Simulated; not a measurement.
# Heat capacity of BN from its phonons

BN, hexagonal, space group P6₃mc (No. 186); a = 2.541 Å and c = 4.203 Å. The phonons behind the curve were computed with PBE+D3(BJ) from force constants that density-functional perturbation theory gave on 6 × 6 × 4 wavevectors, at the computed lattice constants.

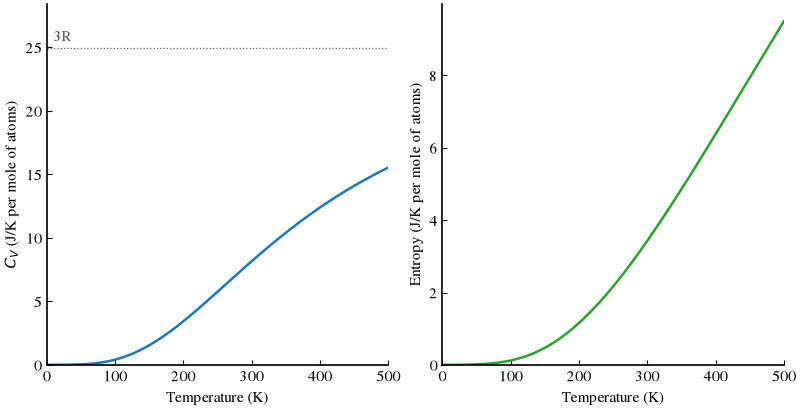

At 300 K the heat capacity is 8.1 J/K per mole of atoms, 33 % of the classical 3R = 24.9. Half of 3R is reached at 402 K. The highest phonon frequency is 1277 cm⁻¹, which corresponds to 1837 K: far below that temperature the stiffest modes are hardly excited. The vibrational entropy at 300 K is 3.4 J/K per mole of atoms. The calculation is harmonic and at constant volume, so a measured heat capacity at constant pressure lies somewhat higher at high temperature.

Cost of the run (DFPT phonons, PBE+D3(BJ), BN, 4 atoms, k-mesh 12×12×8, cutoff 420 eV, q-mesh 6×6×4): 7 min of wall time on 4 threads of Intel Xeon Platinum 8375C at 2.90GHz (Ice Lake), shared host.
